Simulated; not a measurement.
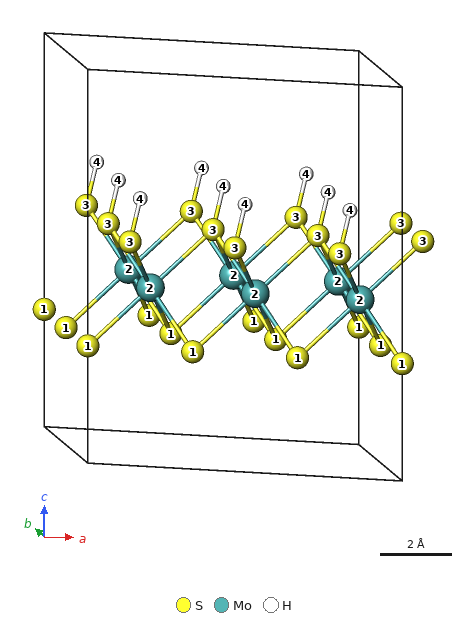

**Figure 1.** The input geometry (ball-and-stick view of the 3 × 2 repeat of the cell, with the vacuum cut short, seen slightly off an axis; bonded neighbours outside the cell are drawn too; atoms are numbered from 1 in the order of the input). An atom can appear more than once, as a periodic image.

## Geometry relaxation of MoHS$_{2}$ (part 1 of 3)

- system: MoHS$_{2}$ (slab, 4 atoms in the cell)
- method: DFT PBE+D3(BJ), scalar-relativistic, plane waves, PAW, PAW set soft_1, spin-polarised

The structure derives from an entry of the Crystallography Open Database. The input holds or restrains some coordinates. Forces given for the steps count only the free coordinates. Figures and captions count atoms from 1; the log counts them from 0 in places.

Input:
```yaml
crystal:
  lattice:
    - [3.1346592718, 0.0, 0.0]
    - [-1.5673296359, 2.7146945616, 0.0]
    - [0.0, 0.0, 18.7187882837]
  atoms:
    - { symbol: S, position: [0.0, 0.0, 0.2136890454] }
    - { symbol: Mo, position: [0.6666666667, 0.3333333333, 0.2996665199] }
    - { symbol: S, position: [0.3333333333, 0.6666666667, 0.3856439944] }
    - { symbol: H, position: [0.5, 1.0, 0.4444000091], spin: 1.0 }
basis:
  ecutwfc: 420
kpoints:
  mp_grid: { grid: [9, 9, 1] }
hamiltonian:
  xc: pbe
  pseudopotentials: { kind: paw, paw: { folder: soft_1 } }
  dispersion: d3bj
scf:
  occupations: { method: gaussian, width: 0.1 }
output:
  forces: true
  eigenvalues: true
  populations: true
  write_density: true
  write_potential: true
  elf: true
  volumetric_format: npy
magnetization:
  spin_polarized: true
relax:
  adjacent_minimum: "off"
  f_tol: 0.025
  max_steps: 16
  constraints: [{ sites: [0, 1, 2] }, { sites: [3], fix: xy }]
efield:
  axis: 3
  dipole_correction: true
  ramp_width: 0.04
```

Run on 1 thread of Intel Xeon (Granite Rapids), 32 GiB of memory available, shared host.

Run as:
```bash
dft run input.yaml --threads 1 --pin off --max-ram 3072MiB --backend cpu --events-out ev --progress --plain --runs-dir out
```

Log:
```
Engine: dft, x86_64-unknown-linux-gnu
Pseudopotentials: kind: paw
Pseudopotential: S, paw, valence charge 6, recommended cutoff 420 eV (normal), [file]
Pseudopotential: Mo, paw, valence charge 14, recommended cutoff 420 eV (normal), [file]
Pseudopotential: H, paw, valence charge 1, recommended cutoff 420 eV (normal), [file]
Functional definition: PBE
  parameter kappa = 0.804
  parameter beta = 0.06672455060314922
  exchange = pbe_x(kappa = kappa, mu = beta*pi^2/3)
  correlation = pbe_c(beta = beta)
Crystal: 4 atoms, lattice volume = 159.290 Å³
Basis set: ecut = 420 eV, 3075 PW (Γ), exchange–correlation on 48×48×256 points (8 copies of the dense FFT grid, shifted against one another)
Bands: 18, of which v1, the nominal top of the filled ones, is band 14 counted from 1 (13 counted from 0)
Symmetry: 2 space group operations
k-points: 25 of 81 (time reversal used)
Non-local potential: S, projectors of the file, l = 0: 2, l = 1: 2, l = 2: 1
Non-local potential: Mo, projectors of the file, l = 0: 3, l = 1: 2, l = 2: 2, l = 3: 1
Non-local potential: H, projectors of the file, l = 0: 2, l = 1: 1
PAW form: soft (Blöchl's): semilocal exchange-correlation on the pseudo side does not see the compensation charge
PAW one-centre angular grid: S, 110 points (default); XC on 64 Gauss nodes
PAW one-centre angular grid: Mo, 590 points (default); XC on 64 Gauss nodes
PAW one-centre angular grid: H, 110 points (default); XC on 64 Gauss nodes
Initial density: superposition of atomic densities (neutral atoms: chi_scale 0, normalization atom)
Starting moments: Σ|m| = 1 μB on 1 of 4 sites
Initial wavefunctions: pseudopotential atomic-orbital guess
Functional: x = pbe(κ = 0.804, μ = 0.2195149727645171), c = pbe(β = 0.06672455060314922)
SCF iter   1: F=—  HF=-6778.528954 eV  |F-HF|=—  |Δ(HF+E_count)|=         —  Δρ=2.82e-2 (↑2.61e-2 ↓2.82e-2)  dr2=6.44e0  dr2_m=2.12e-1  M=0.196 μB ∫|m|=0.376 μB  β_m=0.30  ethr=3.10e-3  p=0.000 e·Å  D=4.06e-7 V/Å  ΔV_dip=-0.00 eV  dr2_dipole=4.72e-1  V_vac-E_F(+/−)=5.36/5.36 eV  ⟨swp⟩=10.8  Hψ=7214  notcnv=0
efield: sawtooth ramp at fractional position 0.8090 (placed from the atoms, in the widest stretch of the axis that holds none; the zero of the levels goes with the place), width 0.0400; the density the first Hamiltonian is built on has a dipole p = 0.000 e·Å; the dipole correction subtracts the counter field D = 4.06e-7 V/Å, which shifts the + side's vacuum level by -0.00 eV against the − side's; the planar-averaged density in the ramp window peaks in size at 6.6e-7 e/Å³
preconditioner: auto → LDOS  [metal: Δε(μ)=0.087 eV  Ē_g=9.264 eV  σ=0.100 eV  W_gap=0.40  n_scr=12 (ndim 8)  ℏωp=12.8 eV  f_vac=0.604  D(μ)=1.43/eV (n_scr^D=6)]
spin=Collinear: LDOS preconditioning applied to the charge; magnetization (m = ρ↑ − ρ↓) channel mixes plain (no charge-response kernel on spin).
SCF iter   2: F=—  HF=-6777.788946 eV  |F-HF|=—  |Δ(HF+E_count)|=   7.40e-1  Δρ=1.91e-2 (↑1.59e-2 ↓1.91e-2)  dr2=2.03e0  dr2_m=1.38e-1  M=0.165 μB ∫|m|=0.319 μB  β_m=0.30  ethr=3.10e-3  p=0.036 e·Å  D=4.11e-2 V/Å  ΔV_dip=-0.77 eV  dr2_dipole=1.00e-1  V_vac-E_F(+/−)=4.62/5.39 eV  ⟨swp⟩=3.2  Hψ=2106  notcnv=0  defer=15  κ⁻¹=1.0e0(r=1)
SCF iter   3: F=—  HF=-6777.532643 eV  |F-HF|=—  |Δ(HF+E_count)|=   2.56e-1  Δρ=1.09e-2 (↑7.87e-3 ↓1.09e-2)  dr2=1.56e-1  dr2_m=8.60e-2  M=0.158 μB ∫|m|=0.283 μB  β_m=0.30  ethr=3.10e-3  p=0.084 e·Å  D=9.51e-2 V/Å  ΔV_dip=-1.78 eV  dr2_dipole=7.97e-3  V_vac-E_F(+/−)=3.71/5.49 eV  ⟨swp⟩=4.0  Hψ=1889  notcnv=0  defer=15  κ⁻¹=1.0e-2(r=2)
SCF iter   4: F=—  HF=-6777.608823 eV  |F-HF|=—  |Δ(HF+E_count)|=   7.62e-2  Δρ=7.68e-3 (↑5.66e-3 ↓7.68e-3)  dr2=5.40e-2  dr2_m=5.44e-2  M=0.143 μB ∫|m|=0.245 μB  β_m=0.30  ethr=5.78e-4  p=0.085 e·Å  D=9.71e-2 V/Å  ΔV_dip=-1.82 eV  dr2_dipole=1.14e-3  V_vac-E_F(+/−)=3.59/5.41 eV  ⟨swp⟩=2.7  Hψ=1871  notcnv=0  defer=11  κ⁻¹=5.3e-3(r=3)
SCF iter   5: F=—  HF=-6777.649867 eV  |F-HF|=—  |Δ(HF+E_count)|=   4.10e-2  Δρ=5.27e-3 (↑4.50e-3 ↓5.27e-3)  dr2=2.82e-3  dr2_m=3.41e-2  M=0.133 μB ∫|m|=0.217 μB  β_m=0.30  ethr=2.00e-4  p=0.095 e·Å  D=1.08e-1 V/Å  ΔV_dip=-2.02 eV  dr2_dipole=3.42e-5  V_vac-E_F(+/−)=3.39/5.41 eV  ⟨swp⟩=2.0  Hψ=1450  notcnv=0  defer=11  κ⁻¹=1.0e-4(r=4)
SCF iter   6: F=—  HF=-6777.678388 eV  |F-HF|=—  |Δ(HF+E_count)|=   2.85e-2  Δρ=3.98e-3 (↑3.69e-3 ↓3.98e-3)  dr2=5.74e-4  dr2_m=2.14e-2  M=0.120 μB ∫|m|=0.191 μB  β_m=0.30  ethr=1.05e-5  p=0.096 e·Å  D=1.09e-1 V/Å  ΔV_dip=-2.03 eV  dr2_dipole=1.03e-4  V_vac-E_F(+/−)=3.38/5.41 eV  ⟨swp⟩=2.9  Hψ=1989  notcnv=0  defer=11  κ⁻¹=1.4e-5(r=5)
SCF iter   7: F=—  HF=-6777.695190 eV  |F-HF|=—  |Δ(HF+E_count)|=   1.68e-2  Δρ=3.14e-3 (↑2.97e-3 ↓3.14e-3)  dr2=5.54e-4  dr2_m=1.36e-2  M=0.108 μB ∫|m|=0.169 μB  β_m=0.30  ethr=2.13e-6  p=0.095 e·Å  D=1.08e-1 V/Å  ΔV_dip=-2.02 eV  dr2_dipole=2.51e-5  V_vac-E_F(+/−)=3.39/5.41 eV  ⟨swp⟩=3.8  Hψ=2011  notcnv=0  defer=11  κ⁻¹=8.0e-6(r=6)
SCF iter   8: F=—  HF=-6777.705571 eV  |F-HF|=—  |Δ(HF+E_count)|=   1.04e-2  Δρ=2.46e-3 (↑2.40e-3 ↓2.46e-3)  dr2=6.92e-5  dr2_m=8.65e-3  M=0.097 μB ∫|m|=0.149 μB  β_m=0.60  ethr=2.05e-6  p=0.095 e·Å  D=1.08e-1 V/Å  ΔV_dip=-2.02 eV  dr2_dipole=3.67e-6  V_vac-E_F(+/−)=3.39/5.42 eV  ⟨swp⟩=2.6  Hψ=1399  notcnv=0  defer=11
Mixer restart at iter 8: flushing history
spin-set hold released at iteration 8 (site moments contracting): the magnetisation degrees of freedom join the quasi-Newton model from the next iteration; the mixer history was flushed
SCF iter   9: F=—  HF=-6777.717113 eV  |F-HF|=—  |Δ(HF+E_count)|=   1.15e-2  Δρ=1.52e-3 (↑1.42e-3 ↓1.52e-3)  dr2=3.98e-5  dr2_m=3.16e-3  M=0.076 μB ∫|m|=0.114 μB  β_m=0.53  ethr=5.79e-8  p=0.095 e·Å  D=1.08e-1 V/Å  ΔV_dip=-2.02 eV  dr2_dipole=9.24e-8  V_vac-E_F(+/−)=3.39/5.42 eV  ⟨swp⟩=26.1  Hψ=14253  notcnv=0
density mixer auto → msr1: a metal under ldos (density of states about μ 1.04 of a free-electron gas's, 12 screened modes)
SCF iter  10: F=—  HF=-6777.724391 eV  |F-HF|=—  |Δ(HF+E_count)|=   7.28e-3  Δρ=3.84e-4 (↑3.84e-4 ↓3.73e-4)  dr2=7.91e-6  dr2_m=2.08e-4  M=0.034 μB ∫|m|=0.049 μB  β_m=0.76  ethr=5.79e-8  p=0.095 e·Å  D=1.08e-1 V/Å  ΔV_dip=-2.02 eV  dr2_dipole=3.41e-8  V_vac-E_F(+/−)=3.40/5.42 eV  ⟨swp⟩=17.4  Hψ=11539  notcnv=0
SCF iter  11: F=—  HF=-6777.724992 eV  |F-HF|=—  |Δ(HF+E_count)|=   6.01e-4  Δρ=1.91e-4 (↑1.54e-4 ↓1.91e-4)  dr2=2.61e-5  dr2_m=4.07e-5  M=0.017 μB ∫|m|=0.023 μB  β_m=0.88  ethr=2.93e-8  p=0.095 e·Å  D=1.08e-1 V/Å  ΔV_dip=-2.02 eV  dr2_dipole=3.48e-6  V_vac-E_F(+/−)=3.40/5.42 eV  ⟨swp⟩=19.0  Hψ=11069  notcnv=0
SCF iter  12: F=—  HF=-6777.725083 eV  |F-HF|=—  |Δ(HF+E_count)|=   9.09e-5  Δρ=8.01e-5 (↑8.01e-5 ↓4.68e-5)  dr2=2.30e-5  dr2_m=4.48e-6  M=0.005 μB ∫|m|=0.006 μB  β_m=0.92  ethr=2.93e-8  p=0.095 e·Å  D=1.08e-1 V/Å  ΔV_dip=-2.02 eV  dr2_dipole=3.58e-6  V_vac-E_F(+/−)=3.40/5.42 eV  ⟨swp⟩=3.1  Hψ=2149  notcnv=0
SCF iter  13: F=—  HF=-6777.725088 eV  |F-HF|=—  |Δ(HF+E_count)|=   5.48e-6  Δρ=3.11e-5 (↑2.76e-5 ↓3.11e-5)  dr2=2.99e-6  dr2_m=1.03e-6  M=0.002 μB ∫|m|=0.003 μB  β_m=0.90  ethr=2.93e-8  p=0.095 e·Å  D=1.08e-1 V/Å  ΔV_dip=-2.02 eV  dr2_dipole=4.84e-7  V_vac-E_F(+/−)=3.40/5.42 eV  ⟨swp⟩=13.0  Hψ=8973  notcnv=0
SCF iter  14: F=—  HF=-6777.725089 eV  |F-HF|=—  |Δ(HF+E_count)|=   1.17e-6  Δρ=1.37e-5 (↑1.08e-5 ↓1.37e-5)  dr2=1.69e-7  dr2_m=1.85e-7  M=0.001 μB ∫|m|=0.001 μB  β_m=0.86  ethr=1.11e-8  p=0.095 e·Å  D=1.08e-1 V/Å  ΔV_dip=-2.02 eV  dr2_dipole=5.41e-9  V_vac-E_F(+/−)=3.40/5.42 eV  ⟨swp⟩=14.3  Hψ=8440  notcnv=0
SCF iter  15: F=—  HF=-6777.725090 eV  |F-HF|=—  |Δ(HF+E_count)|=   3.15e-7  Δρ=2.35e-6 (↑2.35e-6 ↓2.13e-6)  dr2=2.77e-8  dr2_m=4.95e-9  M=0.000 μB ∫|m|=0.000 μB  β_m=0.84  ethr=6.27e-10  p=0.095 e·Å  D=1.08e-1 V/Å  ΔV_dip=-2.02 eV  dr2_dipole=7.52e-11  V_vac-E_F(+/−)=3.40/5.42 eV  ⟨swp⟩=12.9  Hψ=7745  notcnv=0
SCF iter  16: F=-6777.725090 eV  HF=-6777.725090 eV  |F-HF|=1.38e-9  |Δ(HF+E_count)|=   6.95e-9  Δρ=7.05e-7 (↑7.05e-7 ↓7.04e-7)  dr2=3.42e-9  dr2_m=3.09e-10  M=0.000 μB ∫|m|=0.000 μB  ethr=1.02e-10  p=0.095 e·Å  D=1.08e-1 V/Å  ΔV_dip=-2.02 eV  dr2_dipole=9.16e-10  V_vac-E_F(+/−)=3.40/5.42 eV  ⟨swp⟩=10.5  Hψ=6299  notcnv=0
WARN: the starting moments were not kept: the SCF closed with an absolute magnetisation of 2.3e-5 μB, where they sum to 1 μB in size (1 site). That is at most 0.1 of that sum. Measured as dr2_m measures the in/out step, that magnetisation stands 7.8e-11 eV from none, at or under the dr2_threshold of 1.6e-5 eV: it is no larger than a step whose dr2_m would equal this threshold. The system may hold no moment; this SCF shows only that its start led to no more than that. To try another start: raise the starting moments (crystal.atoms[].spin, magnetization.per_species, magnetization.initial_magnetization, or on a non-collinear deck that types none of these the spinor_matrix: blocks that start its atoms; where the total moment is fixed, keep their sum and leave initial_magnetization as it is; typed ones take the place of any that the run laid by itself, positive ones on a crystal's lanthanoids without a Hubbard term where scf.initial_density.shell_occupations: [] is typed) or, if the notice of its spin-set hold's release reads "site moments contracting" or "site moments show no strong build", lengthen the hold (scf.mixing.spin_hold: { on: { confirm: 4 } }). Each may lead to a state that holds a moment. A second SCF, from the converged charge density, with the starting moments and any scf.initial_density.shell_occupations laid on it anew, would have followed, and was not run: the deck does not ask for one (magnetization.retry_lost_moments is false, the default). To let it run, set magnetization.retry_lost_moments: true and run the deck again, where that key's refused combinations let it; where memory then withholds it, that run's warning says so.
SCF 1 converged in 16 iterations: F = -6777.725090 eV  dr2 = 3.42e-9
  greatest PAW one-centre occupation: 0.999 electrons in one spin orbital (limit 2), on the Mo atom at site 1 (counted from 0), in its partial waves of l = 0
relax step   1: F+E_penalty+E_count = -6777.72508967 eV  Δ(F+E_penalty+E_count) = +0.000e0 eV  max|allowed force component| = 3.935e-1 eV/Å  Δτ_max = 0.0000 Å  (16 SCF iters, dr2 threshold 1.56e-5 eV, accepted)
Initial density: handed on by an earlier stage of this run
Starting moments: Σ|m| = 1 μB on 1 of 4 sites; this step starts from the density that it was given
Initial wavefunctions: those handed on with the density
iter 1 solved again at ethr=3.22e-6 eV; its pass at ethr=3.10e-3 eV (dr2=8.69e-4 eV) is discarded
```

Time and hardware: the PBE+D3(BJ) relaxation behind this (4 atoms in its input) took 52 s of wall time on one thread of Intel Xeon 6975P-C (Granite Rapids). The machine was shared with other jobs. The program was a development build.
